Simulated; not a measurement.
C₂H₇GeN: molecular dynamics

The run: molecular dynamics of C₂H₇GeN. Method and program: RKS PBE-d3bjatm/def2-SVP.

The geometry comes from this level: PBE0-D4/def2-TZVP. Figures and captions count atoms from 1; the log counts them from 0 in places.

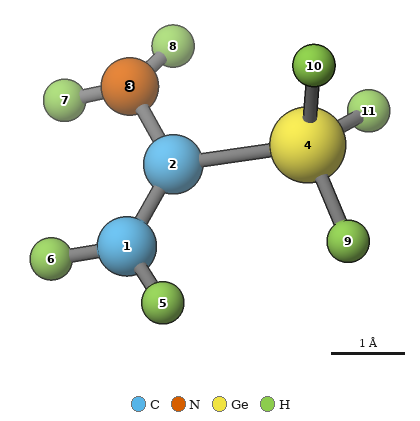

**Figure 1.** The structure as given in the input (ball-and-stick view, seen at a tilt; atoms are numbered from 1 in the order of the input). Sticks mark near contacts. Bond lengths as drawn: C–C 1.34 Å, C–Ge 1.95 Å, C–H 1.08 to 1.09 Å, C–N 1.38 Å, Ge–H 1.53 to 1.54 Å and H–N 1.01 Å.

The input
```yaml
crystal:
  periodic: [false, false, false]
  atoms:
    - {symbol: C, position_ang: [-1.413734, 0.646423, -0.252397]}
    - {symbol: C, position_ang: [-0.312059, 0.073407, 0.242370]}
    - {symbol: N, position_ang: [-0.160310, -0.306902, 1.565210]}
    - {symbol: Ge, position_ang: [1.147468, -0.412744, -0.957888]}
    - {symbol: H, position_ang: [-1.508814, 0.857374, -1.308540]}
    - {symbol: H, position_ang: [-2.257559, 0.906808, 0.382407]}
    - {symbol: H, position_ang: [-0.836075, 0.076128, 2.210403]}
    - {symbol: H, position_ang: [0.775910, -0.284876, 1.934555]}
    - {symbol: H, position_ang: [0.900134, 0.227376, -2.328960]}
    - {symbol: H, position_ang: [1.251715, -1.941035, -1.094494]}
    - {symbol: H, position_ang: [2.478627, 0.101141, -0.371966]}
basis:
  gaussian: {orbitals: def2-SVP}
hamiltonian: {xc: {name: PBE}, dispersion: d3bjatm}
md: {timestep: 1 fs, n_steps: 30, ensemble: nve, temperature: 1000, initial_velocities: maxwell_boltzmann, seed: 426}
```

Run as:
```bash
dft run in.yaml --threads 4 --pin off --events-out ev --progress --plain --max-ram 10444MiB
```

What the program printed
```
Functional definition: PBE
  name "PBE"
  cite "Perdew, Burke & Ernzerhof, Phys. Rev. Lett. 77, 3865 (1996) doi:10.1103/PhysRevLett.77.3865"
  parent pbe
  parameter kappa = 0.804
  parameter beta = 0.06672455060314922
  exchange = pbe_x(kappa = kappa, mu = beta*pi^2/3)
  correlation = pbe_c(beta = beta)
1245 factors; their error is unknown
mean field evaluation 1: about -60162.2822 eV, gradient 6.6e1 eV
mean field evaluation 2: about -60136.9294 eV, gradient 1.1e2 eV
mean field evaluation 4: about -60172.0804 eV, gradient 7.1e0 eV
mean field evaluation 8: about -60172.2114 eV, gradient 9.2e-2 eV
mean field evaluation 16: about -60172.1315 eV, gradient 4.3e-5 eV
mean field -60172.13154758 eV, -2211.2850482378 hartree, gradient 4.3e-5 eV, S^2 0.000000; 0 other end points of the search recorded, 0 dependent functions left out
the calculation of the forces begins
reference -60172.13158488 eV, -2211.2850496086 hartree; 29, 29 occupied and 80, 80 virtual orbitals, 1245 factors
md step     0: t =     0.00 fs  T =  1000.0 K  F+E_penalty+E_count = -60172.35264101 eV  E_kin = 1.163340 eV  conserved = -60171.18930102 eV  (28 SCF iters)
these checks for a lower state are left out or cut short: starts, cluster_reference, orbital_swaps, neighbouring_geometries, increment
1245 factors; their error is unknown
mean field -60172.07503430 eV, -2211.2829714133 hartree, gradient 2.4e-5 eV, S^2 0.000000; 0 other end points of the search recorded, 0 dependent functions left out
the calculation of the forces begins
reference -60172.07507146 eV, -2211.2829727789 hartree; 29, 29 occupied and 80, 80 virtual orbitals, 1245 factors
md step     1: t =     1.00 fs  T =   954.9 K  F+E_penalty+E_count = -60172.29640670 eV  E_kin = 1.110906 eV  conserved = -60171.18550022 eV  (30 SCF iters, 3 dispersion substeps)
[... from here on the SCF iterations and repeated set-up lines of each step are left out, up to the last step ...]
md step     2: t =     2.00 fs  T =   882.2 K  F+E_penalty+E_count = -60172.20709086 eV  E_kin = 1.026352 eV  conserved = -60171.18073853 eV  (31 SCF iters, 3 dispersion substeps)
md step     3: t =     3.00 fs  T =   831.6 K  F+E_penalty+E_count = -60172.15144215 eV  E_kin = 0.967375 eV  conserved = -60171.18406668 eV  (31 SCF iters, 3 dispersion substeps)
md step     4: t =     4.00 fs  T =   777.1 K  F+E_penalty+E_count = -60172.09111072 eV  E_kin = 0.904051 eV  conserved = -60171.18705931 eV  (32 SCF iters, 3 dispersion substeps)
md step     5: t =     5.00 fs  T =   686.3 K  F+E_penalty+E_count = -60171.98290795 eV  E_kin = 0.798407 eV  conserved = -60171.18450120 eV  (32 SCF iters, 3 dispersion substeps)
md step     6: t =     6.00 fs  T =   581.0 K  F+E_penalty+E_count = -60171.85720690 eV  E_kin = 0.675936 eV  conserved = -60171.18127076 eV  (32 SCF iters, 3 dispersion substeps)
md step     7: t =     7.00 fs  T =   499.2 K  F+E_penalty+E_count = -60171.76047352 eV  E_kin = 0.580698 eV  conserved = -60171.17977566 eV  (32 SCF iters, 3 dispersion substeps)
md step     8: t =     8.00 fs  T =   460.8 K  F+E_penalty+E_count = -60171.71567378 eV  E_kin = 0.536111 eV  conserved = -60171.17956232 eV  (32 SCF iters, 3 dispersion substeps)
md step     9: t =     9.00 fs  T =   466.5 K  F+E_penalty+E_count = -60171.72366252 eV  E_kin = 0.542661 eV  conserved = -60171.18100119 eV  (32 SCF iters, 3 dispersion substeps)
md step    10: t =    10.00 fs  T =   492.4 K  F+E_penalty+E_count = -60171.75795396 eV  E_kin = 0.572787 eV  conserved = -60171.18516658 eV  (32 SCF iters, 3 dispersion substeps)
md step    11: t =    11.00 fs  T =   490.1 K  F+E_penalty+E_count = -60171.75823397 eV  E_kin = 0.570122 eV  conserved = -60171.18811192 eV  (32 SCF iters, 3 dispersion substeps)
md step    12: t =    12.00 fs  T =   440.4 K  F+E_penalty+E_count = -60171.69492487 eV  E_kin = 0.512368 eV  conserved = -60171.18255693 eV  (32 SCF iters, 3 dispersion substeps)
md step    13: t =    13.00 fs  T =   410.5 K  F+E_penalty+E_count = -60171.65422570 eV  E_kin = 0.477529 eV  conserved = -60171.17669664 eV  (32 SCF iters, 3 dispersion substeps)
md step    14: t =    14.00 fs  T =   460.9 K  F+E_penalty+E_count = -60171.71772075 eV  E_kin = 0.536168 eV  conserved = -60171.18155259 eV  (31 SCF iters, 3 dispersion substeps)
md step    15: t =    15.00 fs  T =   546.6 K  F+E_penalty+E_count = -60171.82239216 eV  E_kin = 0.635837 eV  conserved = -60171.18655522 eV  (30 SCF iters, 3 dispersion substeps)
md step    16: t =    16.00 fs  T =   603.7 K  F+E_penalty+E_count = -60171.88852463 eV  E_kin = 0.702347 eV  conserved = -60171.18617805 eV  (30 SCF iters, 3 dispersion substeps)
md step    17: t =    17.00 fs  T =   624.7 K  F+E_penalty+E_count = -60171.91077574 eV  E_kin = 0.726720 eV  conserved = -60171.18405556 eV  (31 SCF iters, 3 dispersion substeps)
md step    18: t =    18.00 fs  T =   632.7 K  F+E_penalty+E_count = -60171.91809309 eV  E_kin = 0.736014 eV  conserved = -60171.18207882 eV  (31 SCF iters, 3 dispersion substeps)
md step    19: t =    19.00 fs  T =   651.5 K  F+E_penalty+E_count = -60171.93961702 eV  E_kin = 0.757963 eV  conserved = -60171.18165353 eV  (30 SCF iters, 3 dispersion substeps)
md step    20: t =    20.00 fs  T =   682.6 K  F+E_penalty+E_count = -60171.97897315 eV  E_kin = 0.794153 eV  conserved = -60171.18481980 eV  (30 SCF iters, 3 dispersion substeps)
md step    21: t =    21.00 fs  T =   687.9 K  F+E_penalty+E_count = -60171.98949245 eV  E_kin = 0.800248 eV  conserved = -60171.18924456 eV  (31 SCF iters, 3 dispersion substeps)
md step    22: t =    22.00 fs  T =   623.2 K  F+E_penalty+E_count = -60171.91315936 eV  E_kin = 0.724985 eV  conserved = -60171.18817404 eV  (31 SCF iters, 3 dispersion substeps)
md step    23: t =    23.00 fs  T =   514.0 K  F+E_penalty+E_count = -60171.77753984 eV  E_kin = 0.597970 eV  conserved = -60171.17956997 eV  (32 SCF iters, 3 dispersion substeps)
md step    24: t =    24.00 fs  T =   456.1 K  F+E_penalty+E_count = -60171.70739356 eV  E_kin = 0.530583 eV  conserved = -60171.17681081 eV  (31 SCF iters, 3 dispersion substeps)
md step    25: t =    25.00 fs  T =   477.5 K  F+E_penalty+E_count = -60171.74034990 eV  E_kin = 0.555524 eV  conserved = -60171.18482638 eV  (32 SCF iters, 3 dispersion substeps)
md step    26: t =    26.00 fs  T =   495.7 K  F+E_penalty+E_count = -60171.76563754 eV  E_kin = 0.576663 eV  conserved = -60171.18897426 eV  (31 SCF iters, 3 dispersion substeps)
md step    27: t =    27.00 fs  T =   453.3 K  F+E_penalty+E_count = -60171.71345372 eV  E_kin = 0.527310 eV  conserved = -60171.18614363 eV  (32 SCF iters, 3 dispersion substeps)
md step    28: t =    28.00 fs  T =   376.3 K  F+E_penalty+E_count = -60171.61904240 eV  E_kin = 0.437800 eV  conserved = -60171.18124242 eV  (32 SCF iters, 3 dispersion substeps)
md step    29: t =    29.00 fs  T =   324.5 K  F+E_penalty+E_count = -60171.55591766 eV  E_kin = 0.377467 eV  conserved = -60171.17845065 eV  (32 SCF iters, 3 dispersion substeps)
these checks for a lower state are left out or cut short: starts, cluster_reference, orbital_swaps, neighbouring_geometries, increment
1245 factors; their error is unknown
mean field -60171.34857206 eV, -2211.2562744181 hartree, gradient 7.4e-6 eV, S^2 0.000000; 0 other end points of the search recorded, 0 dependent functions left out
the calculation of the forces begins
reference -60171.34860978 eV, -2211.2562758044 hartree; 29, 29 occupied and 80, 80 virtual orbitals, 1245 factors
1245 factors; their error is unknown
mean field evaluation 256: about -60171.3896 eV, gradient 3.8e0 eV
mean field -60171.34857206 eV, -2211.2562744181 hartree, gradient 2.2e-5 eV, S^2 0.000000; 1 other end points of the search recorded, 0 dependent functions left out
the calculation of the forces begins
reference -60171.34860978 eV, -2211.2562758044 hartree; 29, 29 occupied and 80, 80 virtual orbitals, 1245 factors
md step    30: t =    30.00 fs  T =   331.8 K  F+E_penalty+E_count = -60171.56613115 eV  E_kin = 0.385977 eV  conserved = -60171.18015444 eV  (30 SCF iters, 3 dispersion substeps)
```

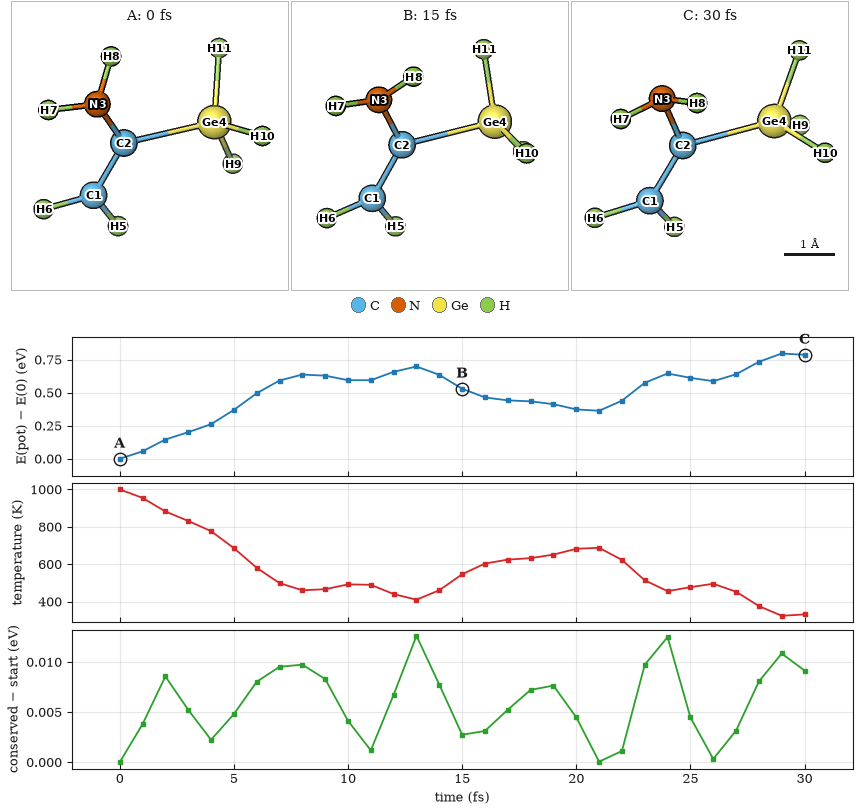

**Figure 2.** Frames of the molecular dynamics (ball-and-stick, seen at a tilt) above the curves, on which the letters mark them. The trajectory kept here has 31 frames over 30 fs. The temperature starts at 1000 K, ranges from 324 to 1000 K and averages 530 K over the second half. The potential energy ends 0.787 eV above its first value. The conserved quantity stays within 0.013 eV. After an unweighted best fit of the last frame on the first, the root-mean-square displacement is 0.38 Å, and H8 has moved furthest (0.62 Å).

```
Total energy: -60171.56616888 eV, -2211.2642709538 hartree
Atom 0 at    -1.581747     0.588964    -0.250231 Å, force     0.049720     0.847116     0.645673 eV/Å
Atom 1 at    -0.364241     0.129983     0.200915 Å, force    -0.645624     0.155386    -0.233828 eV/Å
Atom 2 at     0.028029    -0.180863     1.528247 Å, force    -1.628163     0.701491    -0.097595 eV/Å
Atom 3 at     1.151716    -0.417076    -0.934476 Å, force     0.577727     0.343988    -0.768408 eV/Å
Atom 4 at    -1.611014     0.848261    -1.322631 Å, force    -0.253072    -0.034811     0.038037 eV/Å
Atom 5 at    -2.523041     0.959278     0.366726 Å, force     1.872378    -0.939563    -0.761063 eV/Å
Atom 6 at    -0.846386    -0.172547     2.081749 Å, force     0.227710     0.180997     0.395895 eV/Å
Atom 7 at     0.250406    -1.159351     1.463115 Å, force     0.762353    -1.112960     0.522820 eV/Å
Atom 8 at     1.590329     0.430383    -2.140378 Å, force    -0.568884     0.266332    -0.383269 eV/Å
Atom 9 at     1.076579    -1.867473    -1.371835 Å, force    -0.553865    -0.652462    -0.329684 eV/Å
Atom 10 at     2.567659    -0.524377    -0.358486 Å, force     0.159720     0.244485     0.971422 eV/Å
Dipole moment:    -0.277690    -0.162010     0.191313 e Å
```

Trajectory as extended XYZ (Å, eV, eV/Å), 9 of the 31 frames kept, from step=0 to step=30
```
11
Properties=species:S:1:pos:R:3:forces:R:3 step=0 time_fs=0.0 energy=-60172.35264 temperature=1000.0
C    -1.4137    0.6464   -0.2524   -0.4982   0.2882  -0.3179
C    -0.3121    0.0734    0.2424    0.7041  -0.3416   0.3570
N    -0.1603   -0.3069    1.5652   -0.0378  -0.3353  -0.3500
Ge    1.1475   -0.4127   -0.9579   -0.0106  -0.0131   0.0009
H    -1.5088    0.8574   -1.3085   -0.0792   0.1236  -0.6019
H    -2.2576    0.9068    0.3824   -0.4599   0.1429   0.3472
H    -0.8361    0.0761    2.2104   -0.4364   0.2162   0.4362
H     0.7759   -0.2849    1.9346    0.6168  -0.0074   0.2745
H     0.9001    0.2274   -2.3290   -0.0303   0.0916  -0.2030
H     1.2517   -1.9410   -1.0945    0.0327  -0.2330  -0.0313
H     2.4786    0.1011   -0.3720    0.1988   0.0679   0.0883
11
Properties=species:S:1:pos:R:3:forces:R:3 step=4 time_fs=4.0 energy=-60172.09111 temperature=777.1
C    -1.4289    0.6495   -0.2644   -0.2415   0.0234  -0.9174
C    -0.3142    0.0689    0.2306   -0.3204   0.1727   1.1018
N    -0.1413   -0.2806    1.5827    0.8648  -0.2401  -0.4400
Ge    1.1512   -0.4105   -0.9608   -0.1303  -0.7264   0.5730
H    -1.5624    0.8984   -1.3390    0.2235  -0.1730   0.3473
H    -2.3102    0.7961    0.3509   -0.5017   0.2732   0.4842
H    -0.8176   -0.0104    2.3328    0.7467  -0.1559  -0.8288
H     0.8467   -0.5149    1.8424   -1.2734   0.3342   0.1875
H     0.9299    0.1809   -2.3787    0.2319   0.1093   0.1927
H     1.0194   -2.0102   -1.0667    0.4650   0.7294   0.0134
H     2.3723    0.0967   -0.0686   -0.0647  -0.3468  -0.7137
11
Properties=species:S:1:pos:R:3:forces:R:3 step=8 time_fs=8.0 energy=-60171.71567 temperature=460.8
C    -1.4473    0.6518   -0.2854   -1.6758  -0.4476   1.8552
C    -0.3205    0.0667    0.2319   -1.2600   0.7614   0.7849
N    -0.1139   -0.2573    1.5925    1.0411  -0.2048  -2.3021
Ge    1.1546   -0.4098   -0.9625   -0.4081  -0.6625   1.1904
H    -1.5867    0.9191   -1.3389    0.1928  -0.0728  -0.1107
H    -2.4276    0.7328    0.3853    1.8007   0.1173  -1.1534
H    -0.7281   -0.1080    2.3689   -0.7706   0.2560   0.2989
H     0.7788   -0.7017    1.7875   -0.0148  -0.0322   0.3501
H     0.9926    0.1520   -2.4029    0.3019   0.1831   0.3048
H     0.8561   -1.9830   -1.0385    0.7153   0.5334  -0.0608
H     2.2623    0.0438    0.1303    0.0775  -0.4312  -1.1574
11
Properties=species:S:1:pos:R:3:forces:R:3 step=11 time_fs=11.0 energy=-60171.75823 temperature=490.1
C    -1.4735    0.6503   -0.2887    1.1473  -0.9363   0.7143
C    -0.3349    0.0709    0.2396   -1.2880   0.9362  -0.0817
N    -0.0861   -0.2412    1.5862   -0.1325   0.2121  -0.8280
Ge    1.1566   -0.4101   -0.9622   -0.7761  -0.1114   1.3739
H    -1.5844    0.9251   -1.3409    0.2089  -0.0512  -0.1909
H    -2.3663    0.6982    0.3173   -0.7257   0.3843   0.5098
H    -0.7096   -0.1624    2.3979   -0.3347   0.1873  -0.6508
H     0.7015   -0.8394    1.7765    0.4805  -0.3060   0.0837
H     1.0692    0.1483   -2.3922    0.2540   0.2946   0.1019
H     0.8020   -1.9097   -1.0229    0.5765  -0.3842  -0.1713
H     2.1876   -0.0378    0.1693    0.5898  -0.2253  -0.8608
11
Properties=species:S:1:pos:R:3:forces:R:3 step=15 time_fs=15.0 energy=-60171.82239 temperature=546.6
C    -1.4943    0.6385   -0.2877    0.3772  -0.4514   0.3424
C    -0.3667    0.0861    0.2483    0.1406   0.2888  -0.7246
N    -0.0480   -0.2207    1.5714    0.5706  -1.1300   0.5148
Ge    1.1577   -0.4106   -0.9593   -1.3969   0.2679   0.9109
H    -1.5548    0.9236   -1.3557    0.0740  -0.1295   0.2989
H    -2.4054    0.7040    0.3088   -0.4252   0.3511   0.2354
H    -0.7268   -0.2080    2.3503   -0.2223   0.2390  -0.6419
H     0.6224   -1.0228    1.7590   -0.7818   1.1604  -0.5848
H     1.2041    0.1826   -2.3666    0.1435   0.2818  -0.0504
H     0.8018   -1.8730   -1.0268    0.2753  -0.9788  -0.3066
H     2.1771   -0.1717    0.1207    1.2451   0.1008   0.0058
11
Properties=species:S:1:pos:R:3:forces:R:3 step=19 time_fs=19.0 energy=-60171.93962 temperature=651.5
C    -1.5102    0.6212   -0.2821   -2.4037   0.4060   1.3955
C    -0.3962    0.1048    0.2487    2.0604  -0.5587  -0.5799
N    -0.0062   -0.2086    1.5599   -1.4166   0.9504  -0.2147
Ge    1.1561   -0.4108   -0.9544   -0.7139  -0.4849   0.8486
H    -1.5161    0.9060   -1.3391   -0.2228   0.0264  -0.1095
H    -2.5114    0.7589    0.3419    1.8013  -0.0640  -1.0921
H    -0.7866   -0.2186    2.2189   -0.3153   0.1888   0.2556
H     0.4675   -1.0850    1.6690    0.7502  -0.8520  -0.1109
H     1.3594    0.2563   -2.3429   -0.0877  -0.0002   0.2037
H     0.8490   -1.9587   -1.0754    0.2867   0.3041  -0.2658
H     2.3339   -0.2957    0.0539    0.2616   0.0842  -0.3306
11
Properties=species:S:1:pos:R:3:forces:R:3 step=22 time_fs=22.0 energy=-60171.91316 temperature=623.2
C    -1.5390    0.6108   -0.2676    0.7267   0.1685  -0.7119
C    -0.4029    0.1150    0.2437    2.1512  -0.5556  -0.8207
N     0.0171   -0.1961    1.5505   -2.0067  -0.5153   0.4372
Ge    1.1538   -0.4115   -0.9496    0.4218  -0.7879   0.6785
H    -1.5062    0.8929   -1.3304   -0.2989  -0.0193  -0.0051
H    -2.4418    0.8000    0.2760   -0.9271   0.2421   0.7310
H    -0.8586   -0.2075    2.1374    0.8595   0.0072   0.0186
H     0.3963   -1.1689    1.5831   -0.0113   0.6116   0.0882
H     1.4689    0.3146   -2.3079   -0.3199  -0.1513   0.3020
H     0.9119   -2.0077   -1.1387    0.1511   0.8692  -0.1565
H     2.4884   -0.3792   -0.0233   -0.7464   0.1308  -0.5613
11
Properties=species:S:1:pos:R:3:forces:R:3 step=26 time_fs=26.0 energy=-60171.76564 temperature=495.7
C    -1.5672    0.5979   -0.2566    0.9259   0.3113  -0.2634
C    -0.3894    0.1231    0.2277    0.9428  -0.0749  -0.9061
N     0.0301   -0.1849    1.5408   -1.2043  -0.9444  -0.3847
Ge    1.1516   -0.4138   -0.9420    1.1980  -0.4791   0.0103
H    -1.5332    0.8726   -1.3204   -0.3389  -0.0238  -0.1068
H    -2.4767    0.8918    0.2904    0.0909  -0.1709   0.3306
H    -0.8605   -0.1915    2.0489   -0.0216  -0.0019   0.9297
H     0.3068   -1.1980    1.4878    0.1575   0.7338   0.5115
H     1.5697    0.3743   -2.2253   -0.5395  -0.0425   0.0294
H     1.0110   -1.9655   -1.2438   -0.2205   0.4306  -0.1252
H     2.5948   -0.4709   -0.1920   -0.9904   0.2617  -0.0252
11
Properties=species:S:1:pos:R:3:forces:R:3 step=30 time_fs=30.0 energy=-60171.56613 temperature=331.8
C    -1.5817    0.5890   -0.2502    0.0497   0.8471   0.6457
C    -0.3642    0.1300    0.2009   -0.6456   0.1554  -0.2338
N     0.0280   -0.1809    1.5282   -1.6282   0.7015  -0.0976
Ge    1.1517   -0.4171   -0.9345    0.5777   0.3440  -0.7684
H    -1.6110    0.8483   -1.3226   -0.2531  -0.0348   0.0380
H    -2.5230    0.9593    0.3667    1.8724  -0.9396  -0.7611
H    -0.8464   -0.1725    2.0817    0.2277   0.1810   0.3959
H     0.2504   -1.1594    1.4631    0.7624  -1.1130   0.5228
H     1.5903    0.4304   -2.1404   -0.5689   0.2663  -0.3833
H     1.0766   -1.8675   -1.3718   -0.5539  -0.6525  -0.3297
H     2.5677   -0.5244   -0.3585    0.1597   0.2445   0.9714
```

Key numbers

```json
{"quantity": "outcome", "value": "finished"}
{"quantity": "mean temperature over the second half", "value": "530 K"}
{"quantity": "trajectory", "value": "30 steps, 30 fs"}
{"quantity": "ensemble", "value": "nve"}
{"quantity": "temperature in the input", "value": "1000 K"}
{"quantity": "time step", "value": "1 fs"}
{"quantity": "potential energy (last step)", "value": "−60171.5662 eV"}
{"quantity": "mean-field energy (last step)", "value": "−60171.3486 eV"}
{"quantity": "dispersion energy (last step)", "value": "−0.2176 eV"}
{"quantity": "SCF solution under orbital rotations (last step)", "value": "stable"}
{"quantity": "largest force (length of the vector) (last step)", "value": "2.229 eV/Å"}
{"quantity": "dipole moment (last step)", "value": "1.80 D"}
{"quantity": "hardware", "value": "4 threads of AMD EPYC, 15 GiB of memory available, shared host"}
{"quantity": "wall time", "value": "21 s (CPU time 75 s)"}
{"quantity": "peak memory", "value": "0.43 GiB"}
```

Remarks

So short a trajectory is not equilibrated.
